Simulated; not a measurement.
# Formation energy and levels of the substitutional impurity P_Al in Al2O3 (R-3c), part 2 of 2

Wanted: the transition levels of a substitutional impurity in Al2O3 (R-3c), from a cell of 80 host atoms with 1 Al taken out and 1 P put in.

Place-levels on PBEsol runs: charge-transition levels and formation energies with image-charge correction and potential alignment at the atomic sites; PAW set soft_1.

So far: The structure; The runs of each charge state; place-levels, PBEsol.

### Step 3. place-levels, PBEsol (continued)

Levels between the charges placed, in eV above the valence top:

```
        gap (eV)  (+2/+1)  (+1/0)  (0/−1)
PBEsol      6.04     3.79    3.17    4.98
```

Corrections by state:

| charge | moment (μB) | image terms and alignment (eV) | band filling (eV) | ε used | over the lowest of its charge, as the program ranks them, band filling apart (eV) |
| --- | --- | --- | --- | --- | --- |
| +2 | 0.0 | 0.973 | - | principal values (9.66, 9.66, 11.75) | 0.000 |
| +1 | 1.0 | 0.263 | - | principal values (9.66, 9.66, 11.75) | 0.000 |
| 0 | 0.0 | 0.000 | - | - | 0.000 |
| −1 | 1.0 | 0.183 | - | principal values (9.66, 9.66, 11.75) | 0.000 |

The charged structures listed were also run neutral, and place-levels reads from each pair, by the potential or the spins, how wide the charge is by which they differ; that can be the carrier of either run.

```csv
charge,rms radius (Å),spread where it is widest against the cell (Å),wide from (Å),reading
+2,3.3,1.93,1.36,wide
+1,2.0,1.14,1.36,narrow
−1,1.6,0.93,1.36,narrow
```

The neutral runs of these pairs need not share the spin of the lowest neutral state, and very wide values only mean spread over the cell.

From the program's caveats on the states, each cut to its opening words:

- charge +2: it parts from the run at its places by a charge that spreads by about 1.9 Å along one vector (1.4 Å or more is wide), by its potential at epsilon [3.29, 3.29, [...]
- charge +2: its displacements don't fall off away from the defect: farther atoms stand 0.015 Å off the host's places
- charge +1 (1 μB): the far atoms show a dipole or second moment of the defect's charge, for which the correction takes or leaves out 0.111 eV: further moments aren't read, and [...]
- charge 0: its displacements don't fall off away from the defect: farther atoms stand 0.016 Å off the host's places
- charge −1 (1 μB): its alignment with the host at atomic sites is doubtful: the mean over the far sites moves by -0.0693 eV from their farther parts to their nearer, more than [...]
- charge −1 (1 μB): its displacements don't fall off away from the defect: farther atoms stand 0.013 Å off the host's places

The host's formation energy from the elements is -3.093 eV per atom; it sets how far the chemical potentials can move.

Limit set by the element alone; other compounds of these elements are not counted. Chemical potentials from the elements' reference states: Al 0.00 eV, O -5.15 eV, P 0.00 eV. Formation energies (Al-rich), with the Fermi level at the valence top and at the conduction bottom (gap 6.04 eV):

```csv
charge,at valence top (eV),at conduction bottom (eV),correction included (eV)
+2,0.02,12.10,0.97
+1,3.82,9.86,0.26
0,6.99,6.99,0.00
−1,11.97,5.93,0.18
```

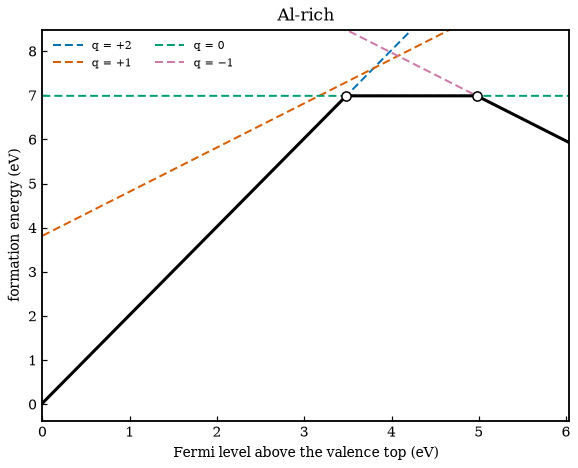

Formation energy against Fermi level; the thick line follows the lowest charge state and circles mark the transition levels.

Limit set by the element alone; other compounds of these elements are not counted. Chemical potentials from the elements' reference states: O 0.00 eV, Al -7.73 eV, P 0.00 eV. Formation energy by charge state (O-rich; gap 6.04 eV):

```csv
charge,at valence top (eV),at conduction bottom (eV),correction included (eV)
+2,-7.71,4.37,0.97
+1,-3.91,2.12,0.26
0,-0.74,-0.74,0.00
−1,4.23,-1.81,0.18
```

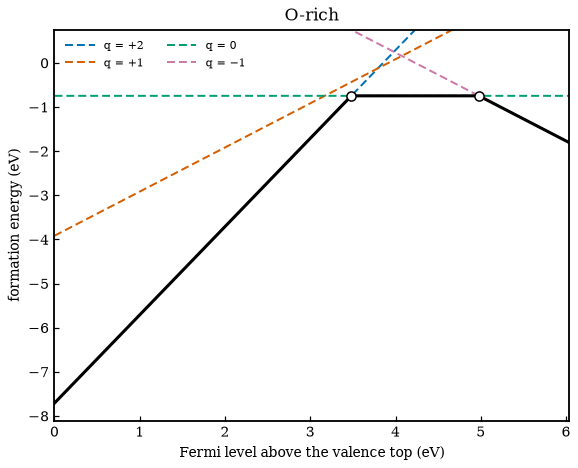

Formation energy against Fermi level; the thick line follows the lowest charge state and circles mark the transition levels.

### Step 4. The same at the relaxations' own k-points

The relaxations' own energies give the levels at their sampling, for comparison.

Contents of levels.relax_mesh.yaml:

```yaml
host:
  run: host.relax.run
states: [qm1_M1.relax.run, q0.relax.run, qp1_M1.relax.run, qp2.relax.run]
chemical_potentials:
  Al:
    energy: -524.554572
    dataset: <sha256 of the dataset>
  P:
    energy: -740.035429
    dataset: "<sha256 of the dataset>"
```

On the command line:

```bash
$ dft place-levels levels.relax_mesh.yaml -- --threads 4 --pin off --max-ram 7536MiB
```

The program printed:

```text
[...]
(0/-1) 4.920 eV above the valence edge, 1.116 eV under the conduction edge
[...]
formation energy of charge +2: +0.040 eV with the Fermi level at the valence edge
formation energy of charge +1: +3.801 eV with the Fermi level at the valence edge
formation energy of charge 0: +6.922 eV with the Fermi level at the valence edge
formation energy of charge -1: +11.842 eV with the Fermi level at the valence edge
  edges by pbesol, gap 6.036 eV; the host is sampled to repeats of 9.55 Å
[... the lines on each state left out ...]
```

Run time: 0.16 s. Hardware: 4 threads of Arm Neoverse V1, shared host.

Levels between neighbouring charges, in eV above the valence top:

|  | gap (eV) | (+2/+1) | (+1/0) | (0/−1) |
| --- | --- | --- | --- | --- |
| one point at (¼, ¼, ¼) | 6.04 | 3.76 | 3.12 | 4.92 |
| a 2×2×2 shifted mesh | 6.04 | 3.79 | 3.17 | 4.98 |

Going from one point at (¼, ¼, ¼) to a 2×2×2 shifted mesh moves the levels that carry no band-filling term by up to 0.06 eV and formation energies against the elements by up to 0.12 eV.

### Step 5. Outcome

```yaml
gap_of_the_host: 6.04 eV (PBEsol)
level_plus_2_plus_1: 3.79 eV above the valence top, not a change between lowest states
level_plus_1_over_0: 3.17 eV above the valence top, not a change between lowest states
level_0_minus_1: 4.98 eV above the valence top
level_plus_2_over_0: 3.48 eV above the valence top
lowest_of_the_charges_placed_just_above_the_valence_top_0p02_ev: +2
lowest_of_the_charges_placed_just_below_the_conduction_bottom_0p02_ev: −1
lowest_formation_energy_at_mid_gap_of_the_charges_run_al_rich: 6.06 eV
lowest_formation_energy_at_mid_gap_of_the_charges_run_o_rich: -1.67 eV
```

**Reading.** Of the charges placed (−1, 0, +1 and +2), the lowest changes at 3.48 eV (+2/0) and 4.98 eV (0/−1) above the valence top, in a gap of 6.04 eV. (+2/0) passes over charge +1, which lies 0.31 eV above the two there; a lower structure or spin state of it, if missed, would change that. Charges above +2 and below −1 were not placed, so these runs say nothing of levels that involve them. States placed: +2 at 0 μB; +1 at 1 μB; 0 at 0 μB; −1 at 1 μB. Other spin states or structures, where not listed, weren't placed. P is taken at its element; compounds, which aren't counted here, bound the chemical potentials and would shift these formation energies. The lowest formation energy (O-rich) is negative across the gap, so the defect would form by itself: these chemical potentials lie beyond what competing compounds allow, or the host is unstable against it. Going from one point at (¼, ¼, ¼) to a 2×2×2 shifted mesh moves the levels that carry no band-filling term by up to 0.06 eV and formation energies against the elements by up to 0.12 eV. The program doubts the alignment of potentials for at least one state, a sign that the cell is small. What this leaves open: PBEsol makes the gap too small and tends to spread out bound carriers; where a gas molecule sets a chemical potential or the host's formation energy, its binding is uncorrected.

Calculation against experiment:

| quantity | measured | PBEsol |
| --- | --- | --- |
| band gap (least gap of the host; the measured gap is an optical one, which needn't be the least gap) (eV) | 8.7 | 6.04 (-2.66 eV) |

Measured values from pmc:5906618 (2018).

**Verdict.** The band gap is off by -2.66 eV: a clear miss. Local and semilocal functionals usually give gaps below the measured ones. An optical gap can lie under the band gap by the exciton's binding. Zero-point and thermal motion shift the measured gap.

[Logs are printed without paths, hosts, clocks, repeated set-up lines and the standing remarks that a program may print on its own settings, such as how far it seeks lower states.]

[Hosts, paths, dates, database ids (printed as entryN), source tags and the programs' standing remarks are cut or masked in the printed files.]

[Where a table of states has a column of steps, it counts the stored structures, which are thinned; the runs took as many ionic steps or more.]

[A defect's name tells the site on which it was built; relaxed atoms can leave that site.]

[For some hosts the program warned that the k-mesh of the response run may be too coarse for force constants and the static dielectric constant; such warnings are not shown here.]
